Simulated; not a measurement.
**Geometry relaxation, with input and output: Ti26PO36 (part 1 of 3)**

- system: Ti26PO36 (defect cell, 63 atoms in the cell)
- method: DFT PBE, scalar-relativistic, plane waves, PAW, spin-polarised

The structure derives from a Materials Project entry.

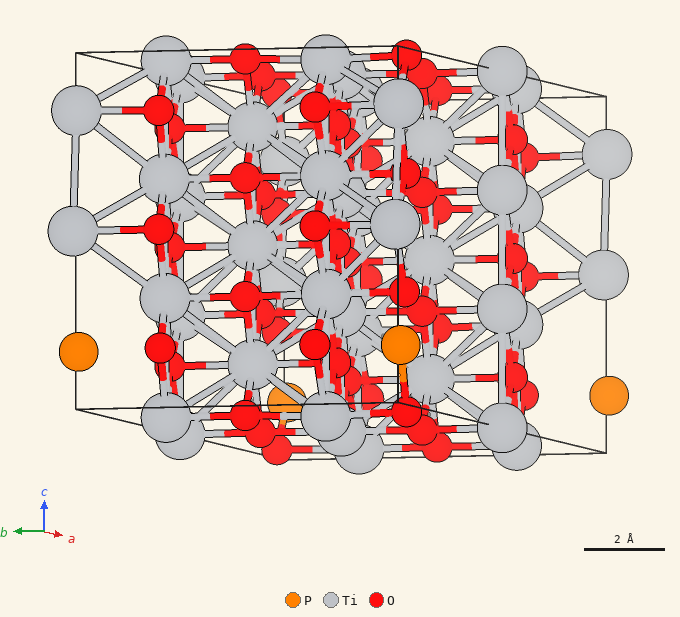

Figure 1. The input geometry (ball-and-stick view of the cell of the calculation, seen at an oblique angle). An atom can appear more than once, as a periodic image.

## The input
```yaml
crystal:
  lattice:
    - [8.760714, -4.07158, 0.0]
    - [0.0, 8.14316, 0.0]
    - [0.0, 0.0, 9.042521]
  atoms:
    - { symbol: P, position: [0.003895128, -0.0059952477, 0.1616971782], spin: 0.5 }
    - { symbol: Ti, position: [0.0004860053, 0.0093629659, 0.5000820594] }
    - { symbol: Ti, position: [-0.003866838, -0.0043796622, 0.8371859766] }
    - { symbol: Ti, position: [0.333333, 0.666667, 0.166667] }
    - { symbol: Ti, position: [0.333333, 0.666667, 0.5] }
    - { symbol: Ti, position: [0.333333, 0.666667, 0.833333] }
    - { symbol: Ti, position: [0.666667, 0.333333, 0.166667] }
    - { symbol: Ti, position: [0.666667, 0.333333, 0.5] }
    - { symbol: Ti, position: [0.666667, 0.333333, 0.833333] }
    - { symbol: Ti, position: [0.1710837544, 0.8306585886, -0.0017355198] }
    - { symbol: Ti, position: [0.1604273327, 0.8272276718, 0.3309876956] }
    - { symbol: Ti, position: [0.166667, 0.833333, 0.666667] }
    - { symbol: Ti, position: [0.5, 0.5, 0.0] }
    - { symbol: Ti, position: [0.5, 0.5, 0.333333] }
    - { symbol: Ti, position: [0.5, 0.5, 0.666667] }
    - { symbol: Ti, position: [0.8423437121, 0.1768077989, 0.002723043] }
    - { symbol: Ti, position: [0.8323509344, 0.1662984011, 0.3400270209] }
    - { symbol: Ti, position: [0.833333, 0.166667, 0.666667] }
    - { symbol: Ti, position: [0.1684371147, 0.3332856225, -0.0085310562] }
    - { symbol: Ti, position: [0.17051223, 0.3332196902, 0.3349727487] }
    - { symbol: Ti, position: [0.166667, 0.333333, 0.666667] }
    - { symbol: Ti, position: [0.5, 0.0, 0.0] }
    - { symbol: Ti, position: [0.5, 0.0, 0.333333] }
    - { symbol: Ti, position: [0.5, 0.0, 0.666667] }
    - { symbol: Ti, position: [0.8340019313, 0.6609077547, 0.0005728641] }
    - { symbol: Ti, position: [0.8294803824, 0.6632671682, 0.3286255354] }
    - { symbol: Ti, position: [0.833333, 0.666667, 0.666667] }
    - { symbol: O, position: [0.176667, 0.588334, 0.0] }
    - { symbol: O, position: [0.176667, 0.588334, 0.333333] }
    - { symbol: O, position: [0.176667, 0.588334, 0.666667] }
    - { symbol: O, position: [0.510001, 0.255, 0.0] }
    - { symbol: O, position: [0.510001, 0.255, 0.333333] }
    - { symbol: O, position: [0.510001, 0.255, 0.666667] }
    - { symbol: O, position: [0.8457181041, 0.9232744028, 0.0057329585], spin: 0.5 }
    - { symbol: O, position: [0.8446998523, 0.920790386, 0.3332437351], spin: 0.5 }
    - { symbol: O, position: [0.843334, 0.921667, 0.666667] }
    - { symbol: O, position: [-0.0002915195, 0.7379841187, 0.1666602283], spin: 0.5 }
    - { symbol: O, position: [0.0, 0.742866, 0.5] }
    - { symbol: O, position: [0.0, 0.742866, 0.833333] }
    - { symbol: O, position: [0.333333, 0.409533, 0.166667] }
    - { symbol: O, position: [0.333333, 0.409533, 0.5] }
    - { symbol: O, position: [0.333333, 0.409533, 0.833333] }
    - { symbol: O, position: [0.666667, 0.076199, 0.166667] }
    - { symbol: O, position: [0.666667, 0.076199, 0.5] }
    - { symbol: O, position: [0.666667, 0.076199, 0.833333] }
    - { symbol: O, position: [0.152048193, 0.0718211948, -0.0030453957], spin: 0.5 }
    - { symbol: O, position: [0.1596742515, 0.0835091803, 0.3348452109], spin: 0.5 }
    - { symbol: O, position: [0.156666, 0.078333, 0.666667] }
    - { symbol: O, position: [0.489999, 0.745, 0.0] }
    - { symbol: O, position: [0.489999, 0.745, 0.333333] }
    - { symbol: O, position: [0.489999, 0.745, 0.666667] }
    - { symbol: O, position: [0.823333, 0.411666, 0.0] }
    - { symbol: O, position: [0.823333, 0.411666, 0.333333] }
    - { symbol: O, position: [0.823333, 0.411666, 0.666667] }
    - { symbol: O, position: [-0.0045382172, 0.2551925353, 0.1666069929], spin: 0.5 }
    - { symbol: O, position: [0.0, 0.257134, 0.5] }
    - { symbol: O, position: [0.0, 0.257134, 0.833333] }
    - { symbol: O, position: [0.333333, 0.923801, 0.166667] }
    - { symbol: O, position: [0.333333, 0.923801, 0.5] }
    - { symbol: O, position: [0.333333, 0.923801, 0.833333] }
    - { symbol: O, position: [0.666667, 0.590467, 0.166667] }
    - { symbol: O, position: [0.666667, 0.590467, 0.5] }
    - { symbol: O, position: [0.666667, 0.590467, 0.833333] }
magnetization:
  spin_polarized: true
basis:
  ecutwfc: 420
  fft_grid_basis: typed
kpoints:
  mp_grid: { grid: [2, 2, 1] }
hamiltonian:
  xc: pbe
  pseudopotentials: { kind: paw }
scf:
  occupations: { method: gaussian, width: 0.05 }
output:
  forces: true
  stress: false
  eigenvalues: false
  bader: false
  write_density: false
  volumetric_format: npy
  populations: true
relax:
  adjacent_minimum: "off"
  max_steps: 30
  f_tol: 0.05
```

Run on 8 threads of Intel Xeon (Sapphire Rapids), 32 GiB of memory available, shared host.

Run as:
```bash
dft run input.yaml --threads 8 --pin off --max-ram 16384MiB --backend cpu --events-out ev --progress --plain --runs-dir out
```

## The program's output
```
settings of this run that can trade accuracy for cost: output.eigenvalues: false. Do not mix this run's numbers with those of runs without the same settings; the input reference describes each key
Engine: dft, x86_64-unknown-linux-gnu
Pseudopotentials: kind: paw
Pseudopotential: P, paw, valence charge 5, recommended cutoff 420 eV (normal), P.paw
Pseudopotential: Ti, paw, valence charge 12, recommended cutoff 420 eV (normal), Ti.paw
Pseudopotential: O, paw, valence charge 6, recommended cutoff 420 eV (normal), O.paw
Functional definition: PBE
  parameter kappa = 0.804
  parameter beta = 0.06672455060314922
  exchange = pbe_x(kappa = kappa, mu = beta*pi^2/3)
  correlation = pbe_c(beta = beta)
Crystal: 63 atoms, lattice volume = 645.093 Å³
Basis set: ecut = 420 eV, 12583 PW (Γ), exchange–correlation on 144×120×128 points (8 copies of the dense FFT grid, shifted against one another)
Bands: 332, of which v1, the nominal top of the filled ones, is band 267 counted from 1 (266 counted from 0)
Symmetry: 1 space group operations
Space group: P1 (ITA 1), of the structure as read, at distance tolerance 8.6e-5 Å
Magnetic group: BNS 1.1 (UNI 1), of the structure as read, at distance tolerance 8.6e-5 Å
k-points: 4
Non-local potential: P, projectors of the file, l = 0: 2, l = 1: 2, l = 2: 2
Non-local potential: Ti, projectors of the file, l = 0: 3, l = 1: 2, l = 2: 3, l = 3: 1
Non-local potential: O, projectors of the file, l = 0: 2, l = 1: 2, l = 2: 1
PAW form: soft (Blöchl's): semilocal exchange-correlation on the pseudo side does not see the compensation charge
PAW one-centre angular grid: P, 110 points (default); XC on 64 Gauss nodes
PAW one-centre angular grid: Ti, 590 points (default); XC on 64 Gauss nodes
PAW one-centre angular grid: O, 110 points (default); XC on 64 Gauss nodes
Initial density: superposition of atomic densities (chi_scale 0.1, normalization cell, long waves kept (reshape's long-wave potential 0.27 eV rms))
Starting moments: Σ|m| = 3.5 μB on 7 of 63 sites
Initial wavefunctions: pseudopotential atomic-orbital guess
Functional: x = pbe(κ = 0.804, μ = 0.2195149727645171), c = pbe(β = 0.06672455060314922)
SCF iter   1: F=—  HF=-86273.874668 eV  |F-HF|=—  |Δ(HF+E_count)|=         —  Δρ=7.26e-2 (↑7.26e-2 ↓6.47e-2)  dr2=3.03e2  dr2_m=7.16e-1  M=0.453 μB ∫|m|=1.145 μB  β_m=0.30  ethr=3.10e-3  ⟨swp⟩=5.5  Hψ=10240  notcnv=0  defer=1
Mixer restart at iter 1: flushing history
preconditioner: auto → Kerker (q_TF=auto, 2.643 Å⁻¹)  [metal: Δε(μ)=0.009 eV  Ē_g=9.049 eV  σ=0.050 eV  W_gap=0.10  n_scr=194 (ndim 8)  ℏωp=26.4 eV  f_vac=0.002  D(μ)=32.76/eV (n_scr^D=314)]
spin=Collinear: Kerker preconditioning applied to the charge; magnetization (m = ρ↑ − ρ↓) channel mixes plain (no charge-response kernel on spin).
SCF iter   2: F=—  HF=-86255.475403 eV  |F-HF|=—  |Δ(HF+E_count)|=    1.84e1  Δρ=4.16e-2 (↑4.16e-2 ↓3.79e-2)  dr2=7.23e1  dr2_m=4.68e-1  M=0.126 μB ∫|m|=0.864 μB  β_m=0.29  ethr=3.10e-3  ⟨swp⟩=2.8  Hψ=5223  notcnv=0  defer=353
SCF iter   3: F=—  HF=-86249.650291 eV  |F-HF|=—  |Δ(HF+E_count)|=    5.83e0  Δρ=2.15e-2 (↑2.15e-2 ↓1.99e-2)  dr2=3.50e1  dr2_m=3.13e-1  M=0.125 μB ∫|m|=0.651 μB  β_m=0.36  ethr=3.10e-3  ⟨swp⟩=2.5  Hψ=3336  notcnv=0  defer=414
SCF iter   4: F=—  HF=-86250.586979 eV  |F-HF|=—  |Δ(HF+E_count)|=   9.37e-1  Δρ=1.67e-2 (↑1.60e-2 ↓1.67e-2)  dr2=2.28e1  dr2_m=1.16e-1  M=0.016 μB ∫|m|=0.409 μB  β_m=0.38  ethr=3.10e-3  ⟨swp⟩=2.0  Hψ=3406  notcnv=0  defer=414
SCF iter   5: F=—  HF=-86251.261866 eV  |F-HF|=—  |Δ(HF+E_count)|=   6.75e-1  Δρ=1.29e-2 (↑1.24e-2 ↓1.29e-2)  dr2=1.15e1  dr2_m=1.96e-2  M=-0.048 μB ∫|m|=0.260 μB  β_m=0.37  ethr=3.10e-3  ⟨swp⟩=2.9  Hψ=3559  notcnv=0  defer=394
SCF iter   6: F=—  HF=-86250.624344 eV  |F-HF|=—  |Δ(HF+E_count)|=   6.38e-1  Δρ=8.97e-3 (↑8.96e-3 ↓8.97e-3)  dr2=4.68e0  dr2_m=1.29e-3  M=-0.112 μB ∫|m|=0.157 μB  β_m=0.36  ethr=2.15e-3  ⟨swp⟩=2.5  Hψ=3794  notcnv=0  defer=394
SCF iter   7: F=—  HF=-86250.282289 eV  |F-HF|=—  |Δ(HF+E_count)|=         —  Δρ=5.25e-3 (↑5.20e-3 ↓5.25e-3)  dr2=1.29e0  dr2_m=3.32e-3  M=-0.113 μB ∫|m|=0.147 μB  β_m=0.36  ethr=8.77e-4  ⟨swp⟩=2.0  Hψ=2964  notcnv=0  defer=394
SCF iter   8: F=—  HF=-86250.275958 eV  |F-HF|=—  |Δ(HF+E_count)|=   6.33e-3  Δρ=3.66e-3 (↑3.52e-3 ↓3.66e-3)  dr2=6.60e-1  dr2_m=3.32e-3  M=-0.139 μB ∫|m|=0.164 μB  β_m=0.52  ethr=2.42e-4  ⟨swp⟩=3.8  Hψ=3025  notcnv=0  defer=380
SCF iter   9: F=—  HF=-86250.409885 eV  |F-HF|=—  |Δ(HF+E_count)|=   1.34e-1  Δρ=4.83e-3 (↑4.71e-3 ↓4.83e-3)  dr2=1.48e0  dr2_m=1.64e-3  M=-0.190 μB ∫|m|=0.213 μB  β_m=0.47  ethr=1.24e-4  ⟨swp⟩=2.4  Hψ=2854  notcnv=0  defer=380
SCF iter  10: F=—  HF=-86250.426376 eV  |F-HF|=—  |Δ(HF+E_count)|=   1.65e-2  Δρ=2.66e-3 (↑2.57e-3 ↓2.66e-3)  dr2=3.80e-1  dr2_m=1.17e-3  M=-0.304 μB ∫|m|=0.327 μB  β_m=0.42  ethr=1.24e-4  ⟨swp⟩=2.2  Hψ=3028  notcnv=0  defer=380
SCF iter  11: F=—  HF=-86250.429087 eV  |F-HF|=—  |Δ(HF+E_count)|=   2.71e-3  Δρ=1.47e-3 (↑1.47e-3 ↓1.45e-3)  dr2=9.29e-2  dr2_m=1.19e-3  M=-0.390 μB ∫|m|=0.413 μB  β_m=0.48  ethr=7.13e-5  ⟨swp⟩=2.0  Hψ=2866  notcnv=0  defer=380
SCF iter  12: F=—  HF=-86250.444206 eV  |F-HF|=—  |Δ(HF+E_count)|=   1.51e-2  Δρ=1.52e-3 (↑1.52e-3 ↓1.52e-3)  dr2=8.34e-2  dr2_m=2.06e-3  M=-0.573 μB ∫|m|=0.589 μB  β_m=0.45  ethr=1.74e-5  ⟨swp⟩=2.0  Hψ=3560  notcnv=0  defer=380
SCF iter  13: F=—  HF=-86250.448772 eV  |F-HF|=—  |Δ(HF+E_count)|=   4.57e-3  Δρ=1.32e-3 (↑9.86e-4 ↓1.32e-3)  dr2=4.19e-2  dr2_m=3.74e-3  M=-0.811 μB ∫|m|=0.826 μB  β_m=0.46  ethr=1.56e-5  ⟨swp⟩=2.0  Hψ=3242  notcnv=0  defer=380
SCF iter  14: F=—  HF=-86250.457103 eV  |F-HF|=—  |Δ(HF+E_count)|=   8.33e-3  Δρ=1.34e-3 (↑1.22e-3 ↓1.34e-3)  dr2=1.65e-2  dr2_m=8.17e-3  M=-1.209 μB ∫|m|=1.225 μB  β_m=0.64  ethr=7.87e-6  ⟨swp⟩=1.4  Hψ=2659  notcnv=0  defer=380
SCF iter  15: F=—  HF=-86250.469648 eV  |F-HF|=—  |Δ(HF+E_count)|=   1.25e-2  Δρ=1.97e-3 (↑1.97e-3 ↓1.74e-3)  dr2=5.42e-2  dr2_m=1.53e-2  M=-1.829 μB ∫|m|=1.851 μB  β_m=0.38  ethr=3.10e-6  ⟨swp⟩=2.0  Hψ=3551  notcnv=0  defer=380  recentre
SCF iter  16: F=—  HF=-86250.465864 eV  |F-HF|=—  |Δ(HF+E_count)|=   3.78e-3  Δρ=1.67e-3 (↑1.58e-3 ↓1.67e-3)  dr2=6.79e-3  dr2_m=1.49e-2  M=-1.773 μB ∫|m|=1.795 μB  β_m=0.42  ethr=3.10e-6  ⟨swp⟩=2.0  Hψ=3370  notcnv=0  defer=380
SCF iter  17: F=-86250.421259 eV  HF=-86250.489956 eV  |F-HF|=6.87e-2  |Δ(HF+E_count)|=   2.41e-2  Δρ=2.59e-3 (↑2.27e-3 ↓2.59e-3)  dr2=8.83e-2  dr2_m=2.60e-2  M=-2.719 μB ∫|m|=2.755 μB  β_m=0.27  ethr=1.27e-6  ⟨swp⟩=2.2  Hψ=4804  notcnv=0  defer=380
SCF iter  18: F=-86250.465064 eV  HF=-86250.510109 eV  |F-HF|=4.50e-2  |Δ(HF+E_count)|=   2.02e-2  Δρ=2.41e-3 (↑2.21e-3 ↓2.41e-3)  dr2=6.30e-2  dr2_m=2.51e-2  M=-3.416 μB ∫|m|=3.468 μB  β_m=0.97  ethr=1.27e-6  ⟨swp⟩=2.0  Hψ=4832  notcnv=0  defer=380
SCF iter  19: F=-86250.404869 eV  HF=-86250.502001 eV  |F-HF|=9.71e-2  |Δ(HF+E_count)|=   8.11e-3  Δρ=2.68e-3 (↑2.38e-3 ↓2.68e-3)  dr2=1.18e-1  dr2_m=2.69e-2  M=-3.106 μB ∫|m|=3.153 μB  β_m=0.62  ethr=1.27e-6  ⟨swp⟩=2.0  Hψ=4985  notcnv=0  defer=381  recentre
SCF iter  20: F=-86250.521140 eV  HF=-86250.543803 eV  |F-HF|=2.27e-2  |Δ(HF+E_count)|=   4.18e-2  Δρ=1.71e-3 (↑1.46e-3 ↓1.71e-3)  dr2=3.14e-2  dr2_m=1.12e-2  M=-4.445 μB ∫|m|=4.540 μB  β_m=0.98  ethr=1.27e-6  ⟨swp⟩=3.1  Hψ=5031  notcnv=0  defer=383
SCF iter  21: F=-86250.495065 eV  HF=-86250.557370 eV  |F-HF|=6.23e-2  |Δ(HF+E_count)|=   1.36e-2  Δρ=1.31e-3 (↑1.31e-3 ↓1.31e-3)  dr2=6.72e-2  dr2_m=3.97e-3  M=-4.840 μB ∫|m|=4.968 μB  β_m=0.98  ethr=1.27e-6  ⟨swp⟩=2.6  Hψ=4981  notcnv=0  defer=381  recentre
SCF iter  22: F=-86250.462405 eV  HF=-86250.563308 eV  |F-HF|=1.01e-1  |Δ(HF+E_count)|=   5.94e-3  Δρ=1.79e-3 (↑1.20e-3 ↓1.79e-3)  dr2=1.07e-1  dr2_m=3.88e-3  M=-5.279 μB ∫|m|=5.477 μB  β_m=0.98  ethr=1.27e-6  ⟨swp⟩=2.8  Hψ=4965  notcnv=0  defer=381  recentre
SCF iter  23: F=-86250.492606 eV  HF=-86250.564393 eV  |F-HF|=7.18e-2  |Δ(HF+E_count)|=   1.08e-3  Δρ=1.34e-3 (↑1.08e-3 ↓1.34e-3)  dr2=7.48e-2  dr2_m=7.20e-4  M=-5.114 μB ∫|m|=5.291 μB  β_m=0.51  ethr=1.27e-6  ⟨swp⟩=2.5  Hψ=4938  notcnv=0  defer=381  recentre
SCF iter  24: F=-86250.550750 eV  HF=-86250.555235 eV  |F-HF|=4.48e-3  |Δ(HF+E_count)|=   9.16e-3  Δρ=1.00e-3 (↑9.29e-4 ↓1.00e-3)  dr2=7.86e-3  dr2_m=4.51e-3  M=-4.836 μB ∫|m|=4.967 μB  β_m=0.98  ethr=1.27e-6  ⟨swp⟩=2.6  Hψ=5010  notcnv=0  defer=378
SCF iter  25: F=-86250.490322 eV  HF=-86250.563380 eV  |F-HF|=7.31e-2  |Δ(HF+E_count)|=   8.14e-3  Δρ=1.38e-3 (↑1.22e-3 ↓1.38e-3)  dr2=7.73e-2  dr2_m=1.70e-3  M=-5.268 μB ∫|m|=5.479 μB  β_m=0.98  ethr=1.27e-6  ⟨swp⟩=2.6  Hψ=5065  notcnv=0  defer=379  recentre
SCF iter  26: F=-86250.515055 eV  HF=-86250.563132 eV  |F-HF|=4.81e-2  |Δ(HF+E_count)|=   2.48e-4  Δρ=1.13e-3 (↑7.34e-4 ↓1.13e-3)  dr2=5.00e-2  dr2_m=5.20e-4  M=-5.160 μB ∫|m|=5.351 μB  β_m=0.98  ethr=1.27e-6  ⟨swp⟩=2.0  Hψ=5008  notcnv=0  defer=384  recentre
SCF iter  27: F=-86250.546216 eV  HF=-86250.561416 eV  |F-HF|=1.52e-2  |Δ(HF+E_count)|=   1.72e-3  Δρ=6.55e-4 (↑4.95e-4 ↓6.55e-4)  dr2=1.59e-2  dr2_m=2.94e-4  M=-5.159 μB ∫|m|=5.353 μB  β_m=0.67  ethr=1.27e-6  ⟨swp⟩=2.0  Hψ=4481  notcnv=0  defer=379
SCF iter  28: F=-86250.559984 eV  HF=-86250.560512 eV  |F-HF|=5.27e-4  |Δ(HF+E_count)|=   9.05e-4  Δρ=2.41e-4 (↑2.41e-4 ↓2.19e-4)  dr2=7.40e-4  dr2_m=2.34e-4  M=-5.167 μB ∫|m|=5.362 μB  β_m=0.84  ethr=1.27e-6  ⟨swp⟩=2.0  Hψ=3267  notcnv=0  defer=379
SCF iter  29: F=-86250.558622 eV  HF=-86250.560715 eV  |F-HF|=2.09e-3  |Δ(HF+E_count)|=   2.04e-4  Δρ=2.58e-4 (↑2.34e-4 ↓2.58e-4)  dr2=2.25e-3  dr2_m=1.18e-4  M=-5.086 μB ∫|m|=5.267 μB  β_m=0.59  ethr=1.39e-7  ⟨swp⟩=2.4  Hψ=4788  notcnv=0  defer=379  recentre
SCF iter  30: F=-86250.560319 eV  HF=-86250.560571 eV  |F-HF|=2.52e-4  |Δ(HF+E_count)|=   1.44e-4  Δρ=1.89e-4 (↑1.89e-4 ↓1.62e-4)  dr2=3.63e-4  dr2_m=1.40e-4  M=-5.078 μB ∫|m|=5.258 μB  β_m=0.63  ethr=1.39e-7  ⟨swp⟩=2.0  Hψ=3250  notcnv=0  defer=378
SCF iter  31: F=-86250.560496 eV  HF=-86250.560718 eV  |F-HF|=2.22e-4  |Δ(HF+E_count)|=   1.47e-4  Δρ=9.79e-5 (↑9.49e-5 ↓9.79e-5)  dr2=2.48e-4  dr2_m=2.61e-5  M=-5.102 μB ∫|m|=5.289 μB  β_m=0.49  ethr=6.80e-8  ⟨swp⟩=2.0  Hψ=3299  notcnv=0  defer=379
SCF iter  32: F=-86250.560734 eV  HF=-86250.560735 eV  |F-HF|=1.18e-6  |Δ(HF+E_count)|=   1.71e-5  Δρ=2.74e-5 (↑2.03e-5 ↓2.74e-5)  dr2=3.41e-6  dr2_m=2.69e-6  M=-5.119 μB ∫|m|=5.311 μB  β_m=0.71  ethr=4.66e-8  ⟨swp⟩=2.0  Hψ=2799  notcnv=0  defer=379
SCF iter  33: F=-86250.560731 eV  HF=-86250.560737 eV  |F-HF|=5.83e-6  |Δ(HF+E_count)|=   2.51e-6  Δρ=2.28e-5 (↑1.50e-5 ↓2.28e-5)  dr2=7.04e-6  dr2_m=1.42e-6  M=-5.117 μB ∫|m|=5.309 μB  β_m=0.71  ethr=6.39e-10  ⟨swp⟩=1.0  Hψ=7429  notcnv=0
SCF iter  34: F=-86250.560728 eV  HF=-86250.560738 eV  |F-HF|=1.00e-5  |Δ(HF+E_count)|=   1.17e-6  Δρ=1.85e-5 (↑1.83e-5 ↓1.85e-5)  dr2=1.09e-5  dr2_m=7.00e-7  M=-5.117 μB ∫|m|=5.309 μB  ethr=6.39e-10  ⟨swp⟩=2.0  Hψ=4816  notcnv=0
at 3 of the mixer's solves, the last at iteration 19, it left a direction of its history that read negative out of its fit and stepped the other way along it
SCF 1 converged in 34 iterations: F = -86250.560728 eV  dr2 = 1.09e-5
  greatest PAW one-centre occupation: 0.999 electrons in one spin orbital (limit 2), on the Ti atom at site 15 (counted from 0), in its partial waves of l = 0
```

Timing: the run behind this (63 atoms in its input) needed 12 min (wall time) on 8 threads of Intel Xeon Platinum 8488C (Sapphire Rapids). The machine was shared with other jobs. The program was a development build.
